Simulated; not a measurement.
# Single-point calculation, with input and output: LuNi$_{4}$B (part 1 of 2)

- system: LuNi$_{4}$B (P6/mmm, 12 atoms in the cell)
- method: DFT r2SCAN, scalar-relativistic, plane waves, PAW, spin-polarised

The structure derives from a Materials Project entry. Figures and captions count atoms from 1; the log counts them from 0 in places.

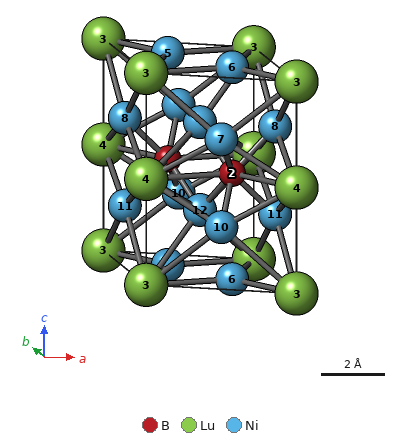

The structure (ball-and-stick view of the cell of the calculation, seen slightly off an axis; atoms are numbered from 1 in the order of the input). An atom can appear more than once, as a periodic image.

**Summary**

```tsv
quantity	value
outcome	converged
space group (tolerance 0.01 Å)	P6/mmm (191)
electrons treated	200
free energy	−76568.6062 eV
Fermi energy	16.983 eV
gap on the k-point mesh	none (metallic)
net moment of the cell	0.00 μB
integrated absolute moment	0.00 μB
pressure	−6.68 GPa
largest force (length of the vector)	0.011 eV/Å
hardware	8 threads of Arm Neoverse V1, 24 GiB of memory available, shared host
wall time	44 s (CPU time 5.6 min)
peak memory	2 GiB
```

**Notes**

The electronic state found may not be the lowest one. The program warns: some starting moments were not kept; the state was not tested for a lower one. The cell is under a tension of 6.7 GPa at this level, so it is not at its equilibrium volume.

**Input file**
```yaml
crystal:
  lattice:
    - [4.9490581, 0.0, 0.0]
    - [-2.47452905, 4.28601004, 0.0]
    - [0.0, 0.0, 6.95874761]
  atoms:
    - { symbol: B, position: [0.3333333333, 0.6666666667, 0.5] }
    - { symbol: B, position: [0.6666666667, 0.3333333333, 0.5] }
    - { symbol: Lu, position: [0.0, 0.0, 0.0] }
    - { symbol: Lu, position: [0.0, 0.0, 0.5] }
    - { symbol: Ni, position: [0.3333333333, 0.6666666667, 0.0], spin: 0.8 }
    - { symbol: Ni, position: [0.6666666667, 0.3333333333, 0.0], spin: 0.8 }
    - { symbol: Ni, position: [0.5, 0.0, 0.707164], spin: 0.8 }
    - { symbol: Ni, position: [0.0, 0.5, 0.707164], spin: 0.8 }
    - { symbol: Ni, position: [0.5, 0.5, 0.707164], spin: 0.8 }
    - { symbol: Ni, position: [0.5, 0.0, 0.292836], spin: 0.8 }
    - { symbol: Ni, position: [0.0, 0.5, 0.292836], spin: 0.8 }
    - { symbol: Ni, position: [0.5, 0.5, 0.292836], spin: 0.8 }
basis:
  ecutwfc: 500
kpoints:
  mp_grid: { grid: [6, 6, 4] }
hamiltonian:
  xc: r2scan
scf:
  occupations: { method: gaussian, width: 0.1 }
  lower_state_search: "off"
output:
  forces: true
  stress: true
  eigenvalues: true
  populations: true
magnetization:
  spin_polarized: true
```

Run as:
```bash
dft run input.yaml --threads 8 --pin off --max-ram 14336MiB --backend cpu --events-out ev --progress --plain --runs-dir out
```

**The program's output**
```
Lu: projections on atomic orbitals take those of the free atom [Kr 4d10] 4f14 5s2 5p6 5d1 6s2, of charge +0.00 (hamiltonian.pseudopotentials.projection_atoms); the dataset's partial waves leave at most 5.1e-5 of an orbital's norm unspanned inside its sphere
Engine: dft, aarch64-unknown-linux-gnu
Pseudopotentials: kind: paw
Pseudopotential: B, paw, valence charge 3, recommended cutoff 500 eV (meta_gga), B.paw
Pseudopotential: Lu, paw, valence charge 25, recommended cutoff 500 eV (meta_gga), Lu.paw
Pseudopotential: Ni, paw, valence charge 18, recommended cutoff 500 eV (meta_gga), Ni.paw
Functional definition: r2SCAN
  parameter k0 = 0.174
  parameter k1 = 0.065
  parameter a1 = 4.9479
  exchange = r2scan_x(k0 = k0, k1 = k1, a1 = a1)
  correlation = r2scan_c
Crystal: 12 atoms, lattice volume = 147.607 Å³
Basis set: ecut = 500 eV, 3679 PW (Γ), exchange–correlation on 160×160×216 points (64 copies of the dense FFT grid, shifted against one another)
Bands: 124, of which v1, the nominal top of the filled ones, is band 100 counted from 1 (99 counted from 0)
Symmetry: 24 space group operations
Space group: P6/mmm (ITA 191), of the structure as read, at distance tolerance 5.3e-5 Å
Magnetic group: BNS 191.233 (UNI 1463), of the structure as read, at distance tolerance 5.3e-5 Å
k-points: 21 of 144
Non-local potential: B, projectors of the file, l = 0: 2, l = 1: 2, l = 2: 1
Non-local potential: Lu, projectors of the file, l = 0: 3, l = 1: 2, l = 2: 2, l = 3: 3
Non-local potential: Ni, projectors of the file, l = 0: 3, l = 1: 2, l = 2: 3, l = 3: 1
PAW form: soft (Blöchl's): semilocal exchange-correlation on the pseudo side does not see the compensation charge
PAW frozen core: B, regenerated for the run's functional (the file was generated under x = pbe(κ = 0.804, μ = 0.2195149727645171), c = pbe(β = 0.06672455060314922))
PAW frozen core: Lu, regenerated for the run's functional (the file was generated under x = pbe(κ = 0.804, μ = 0.2195149727645171), c = pbe(β = 0.06672455060314922))
PAW frozen core: Ni, regenerated for the run's functional (the file was generated under x = pbe(κ = 0.804, μ = 0.2195149727645171), c = pbe(β = 0.06672455060314922))
PAW one-centre angular grid: B, 302 points (default); XC on 160 Gauss nodes
PAW one-centre angular grid: Lu, 974 points (default); XC on 160 Gauss nodes
PAW one-centre angular grid: Ni, 590 points (default); XC on 160 Gauss nodes
Initial density: superposition of atomic densities (chi_scale 0.1, normalization cell, long waves kept (reshape's long-wave potential 0.00 eV rms))
Starting moments: Σ|m| = 6.4 μB on 8 of 12 sites
Initial wavefunctions: pseudopotential atomic-orbital guess
Functional: x = r2scan, c = r2scan; τ floored in thin density (d = 2e-4 eV/Å³)
SCF iter   1: F=-76559.510108 eV  HF=-76568.010459 eV  |F-HF|=8.50e0  |Δ(HF+E_count)|=         —  Δρ=6.88e-2 (↑6.88e-2 ↓3.36e-2)  dr2=1.01e1  dr2_τ=1.91e-1  dr2_m=1.28e0  M=3.051 μB ∫|m|=4.041 μB  β_m=0.30  ethr=3.10e-3  ⟨swp⟩=5.1  Hψ=22398  notcnv=0
preconditioner: auto → Kerker (q_TF=auto, 2.870 Å⁻¹)  [metal: Δε(μ)=0.011 eV  Ē_g=10.612 eV  σ=0.100 eV  W_gap=0.06  n_scr=54 (ndim 8)  ℏωp=35.1 eV  f_vac=0.000  D(μ)=12.95/eV (n_scr^D=170)]
spin=Collinear: Kerker preconditioning applied to the charge; magnetization (m = ρ↑ − ρ↓) channel mixes plain (no charge-response kernel on spin).
SCF iter   2: F=-76565.405973 eV  HF=-76567.922254 eV  |F-HF|=2.52e0  |Δ(HF+E_count)|=   8.82e-2  Δρ=5.85e-2 (↑2.31e-2 ↓5.85e-2)  dr2=4.41e0  dr2_τ=2.66e-2  dr2_m=1.77e0  M=2.042 μB ∫|m|=3.000 μB  β_m=0.30  ethr=3.10e-3  ⟨swp⟩=3.0  Hψ=9295  notcnv=0  defer=645  κ⁻¹=1.0e0(r=1)
SCF iter   3: F=-76567.268108 eV  HF=-76567.977145 eV  |F-HF|=7.09e-1  |Δ(HF+E_count)|=   5.49e-2  Δρ=3.92e-2 (↑2.85e-2 ↓3.92e-2)  dr2=1.99e0  dr2_τ=1.65e-2  dr2_m=1.29e0  M=1.645 μB ∫|m|=2.693 μB  β_m=0.30  ethr=2.20e-3  ⟨swp⟩=2.5  Hψ=10648  notcnv=0  defer=660  κ⁻¹=2.0e-2(r=2)
SCF iter   4: F=-76565.920574 eV  HF=-76568.360684 eV  |F-HF|=2.44e0  |Δ(HF+E_count)|=   3.84e-1  Δρ=3.87e-2 (↑2.37e-2 ↓3.87e-2)  dr2=2.89e0  dr2_τ=8.35e-3  dr2_m=8.69e-1  M=1.527 μB ∫|m|=2.524 μB  β_m=0.30  ethr=9.95e-4  ⟨swp⟩=3.5  Hψ=8057  notcnv=0  defer=660  κ⁻¹=1.8e-2(r=3)
SCF iter   5: F=-76568.273803 eV  HF=-76568.388681 eV  |F-HF|=1.15e-1  |Δ(HF+E_count)|=   2.80e-2  Δρ=3.11e-2 (↑2.18e-2 ↓3.11e-2)  dr2=3.67e-1  dr2_τ=5.63e-3  dr2_m=9.16e-1  M=0.886 μB ∫|m|=2.014 μB  β_m=0.30  ethr=9.95e-4  ⟨swp⟩=2.9  Hψ=7040  notcnv=0  defer=655  κ⁻¹=2.8e-4(r=4)
SCF iter   6: F=-76568.405722 eV  HF=-76568.383273 eV  |F-HF|=2.24e-2  |Δ(HF+E_count)|=   5.41e-3  Δρ=2.36e-2 (↑2.17e-2 ↓2.36e-2)  dr2=1.04e-1  dr2_τ=3.41e-3  dr2_m=6.76e-1  M=0.643 μB ∫|m|=1.762 μB  β_m=0.30  ethr=1.84e-4  ⟨swp⟩=2.9  Hψ=8411  notcnv=0  defer=655  κ⁻¹=2.7e-4(r=5)
SCF iter   7: F=-76568.506818 eV  HF=-76568.450641 eV  |F-HF|=5.62e-2  |Δ(HF+E_count)|=   6.74e-2  Δρ=2.25e-2 (↑2.25e-2 ↓1.48e-2)  dr2=7.98e-2  dr2_τ=2.13e-3  dr2_m=4.61e-1  M=0.510 μB ∫|m|=1.580 μB  β_m=0.30  ethr=5.19e-5  ⟨swp⟩=2.1  Hψ=10489  notcnv=0  defer=653  κ⁻¹=4.2e-5(r=6)
SCF iter   8: F=-76568.536084 eV  HF=-76568.511233 eV  |F-HF|=2.49e-2  |Δ(HF+E_count)|=   6.06e-2  Δρ=1.91e-2 (↑1.91e-2 ↓1.22e-2)  dr2=5.10e-2  dr2_τ=1.57e-3  dr2_m=3.29e-1  M=0.388 μB ∫|m|=1.392 μB  β_m=0.30  ethr=3.99e-5  ⟨swp⟩=2.0  Hψ=8312  notcnv=0  defer=653  κ⁻¹=7.4e-6(r=7)
SCF iter   9: F=-76568.566457 eV  HF=-76568.531025 eV  |F-HF|=3.54e-2  |Δ(HF+E_count)|=   1.98e-2  Δρ=1.36e-2 (↑1.33e-2 ↓1.36e-2)  dr2=3.87e-3  dr2_τ=1.12e-3  dr2_m=2.43e-1  M=0.281 μB ∫|m|=1.212 μB  β_m=0.30  ethr=2.55e-5  ⟨swp⟩=2.1  Hψ=8600  notcnv=0  defer=652  κ⁻¹=2.3e-6(r=8)
SCF iter  10: F=-76568.573989 eV  HF=-76568.553006 eV  |F-HF|=2.10e-2  |Δ(HF+E_count)|=   2.20e-2  Δρ=1.24e-2 (↑1.04e-2 ↓1.24e-2)  dr2=7.17e-3  dr2_τ=7.26e-4  dr2_m=1.75e-1  M=0.208 μB ∫|m|=1.063 μB  β_m=0.39  ethr=1.93e-6  ⟨swp⟩=2.4  Hψ=10666  notcnv=0  defer=652
Mixer restart at iter 10: flushing history
spin-set hold released at iteration 10 (site moments contracting): the magnetisation degrees of freedom join the quasi-Newton model from the next iteration; the mixer history was flushed
SCF iter  11: F=-76568.583103 eV  HF=-76568.566691 eV  |F-HF|=1.64e-2  |Δ(HF+E_count)|=   1.37e-2  Δρ=8.74e-3 (↑8.25e-3 ↓8.74e-3)  dr2=3.04e-3  dr2_τ=4.10e-4  dr2_m=9.67e-2  M=0.163 μB ∫|m|=0.936 μB  β_m=0.48  ethr=1.93e-6  ⟨swp⟩=2.1  Hψ=8990  notcnv=0  defer=652  κ⁻¹=1.0e0(r=1)
SCF iter  12: F=-76568.549650 eV  HF=-76568.582067 eV  |F-HF|=3.24e-2  |Δ(HF+E_count)|=   1.54e-2  Δρ=6.08e-3 (↑3.54e-3 ↓6.08e-3)  dr2=5.00e-2  dr2_τ=1.27e-4  dr2_m=2.02e-2  M=0.085 μB ∫|m|=0.678 μB  β_m=0.30  ethr=1.52e-6  ⟨swp⟩=3.1  Hψ=11493  notcnv=0  defer=652  κ⁻¹=2.2e-1(r=2)
SCF iter  13: F=-76568.600145 eV  HF=-76568.586547 eV  |F-HF|=1.36e-2  |Δ(HF+E_count)|=   4.48e-3  Δρ=1.19e-3 (↑9.43e-4 ↓1.19e-3)  dr2=4.35e-4  dr2_τ=7.85e-6  dr2_m=1.48e-3  M=0.041 μB ∫|m|=0.476 μB  β_m=0.30  ethr=1.52e-6  ⟨swp⟩=2.4  Hψ=9333  notcnv=0  defer=652  κ⁻¹=1.6e-3(r=3)
SCF iter  14: F=-76568.600966 eV  HF=-76568.589954 eV  |F-HF|=1.10e-2  |Δ(HF+E_count)|=   3.41e-3  Δρ=1.12e-3 (↑9.50e-4 ↓1.12e-3)  dr2=2.32e-4  dr2_τ=5.87e-6  dr2_m=1.43e-3  M=0.037 μB ∫|m|=0.444 μB  β_m=0.30  ethr=2.18e-7  ⟨swp⟩=2.2  Hψ=9131  notcnv=0  defer=652  κ⁻¹=1.1e-4(r=4)
SCF iter  15: F=-76568.603535 eV  HF=-76568.599916 eV  |F-HF|=3.62e-3  |Δ(HF+E_count)|=   9.96e-3  Δρ=9.51e-4 (↑9.51e-4 ↓9.36e-4)  dr2=6.21e-5  dr2_τ=5.18e-6  dr2_m=1.19e-3  M=0.021 μB ∫|m|=0.307 μB  β_m=0.62  ethr=1.16e-7  ⟨swp⟩=3.0  Hψ=10790  notcnv=0  defer=652  κ⁻¹=4.7e-5(r=5)
SCF iter  16: F=-76568.605180 eV  HF=-76568.603364 eV  |F-HF|=1.82e-3  |Δ(HF+E_count)|=   3.45e-3  Δρ=7.14e-4 (↑5.58e-4 ↓7.14e-4)  dr2=1.15e-3  dr2_τ=2.37e-6  dr2_m=2.21e-4  M=-0.018 μB ∫|m|=0.081 μB  β_m=0.30  ethr=3.10e-8  ⟨swp⟩=4.1  Hψ=17206  notcnv=0  defer=652  κ⁻¹=4.6e-5(r=6)
SCF iter  17: F=-76568.606014 eV  HF=-76568.606002 eV  |F-HF|=1.18e-5  |Δ(HF+E_count)|=   2.64e-3  Δρ=3.12e-4 (↑7.94e-5 ↓3.12e-4)  dr2=1.41e-4  dr2_τ=8.94e-7  dr2_m=2.82e-5  M=-0.000 μB ∫|m|=0.036 μB  β_m=0.39  ethr=3.10e-8  ⟨swp⟩=3.0  Hψ=11151  notcnv=0  defer=652  κ⁻¹=1.2e-5(r=7)
SCF iter  18: F=-76568.606141 eV  HF=-76568.606054 eV  |F-HF|=8.67e-5  |Δ(HF+E_count)|=   5.16e-5  Δρ=1.50e-4 (↑7.81e-5 ↓1.50e-4)  dr2=9.27e-6  dr2_τ=2.67e-7  dr2_m=1.63e-5  M=0.003 μB ∫|m|=0.026 μB  β_m=0.42  ethr=3.10e-8  ⟨swp⟩=2.9  Hψ=9236  notcnv=0  defer=652  κ⁻¹=3.6e-6(r=8)
SCF iter  19: F=-76568.606129 eV  HF=-76568.606090 eV  |F-HF|=3.87e-5  |Δ(HF+E_count)|=   3.65e-5  Δρ=1.59e-4 (↑1.11e-4 ↓1.59e-4)  dr2=5.97e-5  dr2_τ=1.64e-7  dr2_m=6.58e-6  M=0.004 μB ∫|m|=0.015 μB  β_m=0.36  ethr=4.64e-9  ⟨swp⟩=2.9  Hψ=10805  notcnv=0  defer=652  κ⁻¹=2.9e-6(r=8)
SCF iter  20: F=-76568.606169 eV  HF=-76568.606163 eV  |F-HF|=5.43e-6  |Δ(HF+E_count)|=   7.28e-5  Δρ=6.28e-5 (↑6.28e-5 ↓6.01e-5)  dr2=8.22e-6  dr2_τ=2.83e-8  dr2_m=2.48e-6  M=0.000 μB ∫|m|=0.012 μB  β_m=0.41  ethr=4.64e-9  ⟨swp⟩=2.6  Hψ=9806  notcnv=0  defer=652  κ⁻¹=7.3e-6(r=8)
SCF iter  21: F=-76568.606176 eV  HF=-76568.606171 eV  |F-HF|=4.61e-6  |Δ(HF+E_count)|=   7.86e-6  Δρ=2.43e-5 (↑1.50e-5 ↓2.43e-5)  dr2=2.42e-7  dr2_τ=5.42e-9  dr2_m=4.17e-7  M=0.000 μB ∫|m|=0.006 μB  β_m=0.30  ethr=4.11e-9  ⟨swp⟩=2.1  Hψ=7535  notcnv=0  defer=652  κ⁻¹=2.0e-5(r=8)
SCF iter  22: F=-76568.606176 eV  HF=-76568.606175 eV  |F-HF|=1.11e-6  |Δ(HF+E_count)|=   3.60e-6  Δρ=2.36e-5 (↑2.10e-5 ↓2.36e-5)  dr2=1.75e-6  dr2_τ=3.24e-9  dr2_m=1.23e-7  M=-0.000 μB ∫|m|=0.004 μB  β_m=0.42  ethr=1.21e-10  ⟨swp⟩=3.0  Hψ=12742  notcnv=0  defer=652  κ⁻¹=4.1e-6(r=8)
SCF iter  23: F=-76568.606177 eV  HF=-76568.606177 eV  |F-HF|=2.75e-7  |Δ(HF+E_count)|=   2.37e-6  Δρ=8.79e-6 (↑7.75e-6 ↓8.79e-6)  dr2=2.21e-7  dr2_τ=7.46e-10  dr2_m=2.50e-8  M=0.000 μB ∫|m|=0.001 μB  β_m=1.20  ethr=1.21e-10  ⟨swp⟩=3.0  Hψ=10745  notcnv=0  defer=652  κ⁻¹=4.1e-6(r=8)
SCF iter  24: F=-76568.606177 eV  HF=-76568.606176 eV  |F-HF|=1.23e-6  |Δ(HF+E_count)|=   9.61e-7  Δρ=6.24e-6 (↑6.24e-6 ↓2.36e-6)  dr2=3.58e-8  dr2_τ=2.77e-10  dr2_m=2.18e-8  M=0.000 μB ∫|m|=0.002 μB  β_m=1.20  ethr=5.00e-11  ⟨swp⟩=14.1  Hψ=34073  notcnv=0  κ⁻¹=7.0e-6(r=8)
SCF iter  25: F=-76568.606177 eV  HF=-76568.606177 eV  |F-HF|=4.11e-7  |Δ(HF+E_count)|=   9.62e-7  Δρ=3.28e-6 (↑1.95e-6 ↓3.28e-6)  dr2=1.42e-8  dr2_τ=3.67e-11  dr2_m=6.68e-9  M=0.000 μB ∫|m|=0.001 μB  β_m=0.61  ethr=1.79e-11  ⟨swp⟩=5.3  Hψ=22692  notcnv=0  κ⁻¹=1.9e-5(r=8)
iter 26 did not close the SCF: its close was put off for a magnetic moment that had not settled (scf_convergence_deferred on its scf_iter line)
SCF iter  26: F=-76568.606177 eV  HF=-76568.606177 eV  |F-HF|=4.01e-8  |Δ(HF+E_count)|=   4.33e-7  Δρ=2.36e-6 (↑2.36e-6 ↓1.14e-6)  dr2=1.98e-9  dr2_τ=3.32e-11  dr2_m=3.51e-9  M=0.000 μB ∫|m|=0.001 μB  β_m=1.20  ethr=7.09e-12  ⟨swp⟩=5.8  Hψ=23732  notcnv=0  κ⁻¹=3.7e-6(r=8)
iter 27 did not close the SCF: its close was put off for a magnetic moment that had not settled (scf_convergence_deferred on its scf_iter line)
SCF iter  27: F=-76568.606177 eV  HF=-76568.606177 eV  |F-HF|=2.86e-8  |Δ(HF+E_count)|=   1.62e-8  Δρ=1.51e-6 (↑1.51e-6 ↓5.17e-7)  dr2=2.33e-9  dr2_τ=1.09e-11  dr2_m=5.92e-10  M=0.000 μB ∫|m|=0.000 μB  β_m=0.68  ethr=1.00e-12  ⟨swp⟩=2.2  Hψ=18069  notcnv=0  κ⁻¹=2.1e-5(r=8)
SCF iter  28: F=-76568.606177 eV  HF=-76568.606177 eV  |F-HF|=1.31e-8  |Δ(HF+E_count)|=   2.03e-8  Δρ=6.62e-7 (↑6.62e-7 ↓2.81e-7)  dr2=4.56e-10  dr2_τ=2.49e-12  dr2_m=1.39e-10  M=0.000 μB ∫|m|=0.000 μB  ethr=1.00e-12  ⟨swp⟩=2.9  Hψ=19447  notcnv=0
WARN: the starting moments were not kept: the SCF closed with an absolute magnetisation of 2.1e-4 μB, where they sum to 6.4 μB in size (8 sites). That is at most 0.1 of that sum. Measured as dr2_m measures the in/out step, that magnetisation stands 9.5e-9 eV from none, at or under the dr2_threshold of 1.0e-7 eV: it is no larger than a step whose dr2_m would equal this threshold. The system may hold no moment; this SCF shows only that its start led to no more than that. To try another start: raise the starting moments (crystal.atoms[].spin, magnetization.per_species, magnetization.initial_magnetization, or on a non-collinear deck that types none of these the spinor_matrix: blocks that start its atoms; where the total moment is fixed, keep their sum and leave initial_magnetization as it is; typed ones take the place of any that the run laid by itself, positive ones on a crystal's lanthanoids without a Hubbard term where scf.initial_density.shell_occupations: [] is typed) or, if the notice of its spin-set hold's release reads "site moments contracting" or "site moments show no strong build", lengthen the hold (scf.mixing.spin_hold: { on: { confirm: 4 } }). Each may lead to a state that holds a moment. A second SCF, from the converged charge density, with the starting moments and any scf.initial_density.shell_occupations laid on it anew, would have followed, and was not run: the deck does not ask for one (magnetization.retry_lost_moments is false, the default). To let it run, set magnetization.retry_lost_moments: true and run the deck again, where that key's refused combinations let it; where memory then withholds it, that run's warning says so.
SCF 1 converged in 28 iterations: F = -76568.606177 eV  dr2 = 4.56e-10
  greatest PAW one-centre occupation: 1.001 electrons in one spin orbital (limit 2), on the Ni atom at site 5 (counted from 0), in its partial waves of l = 1
```
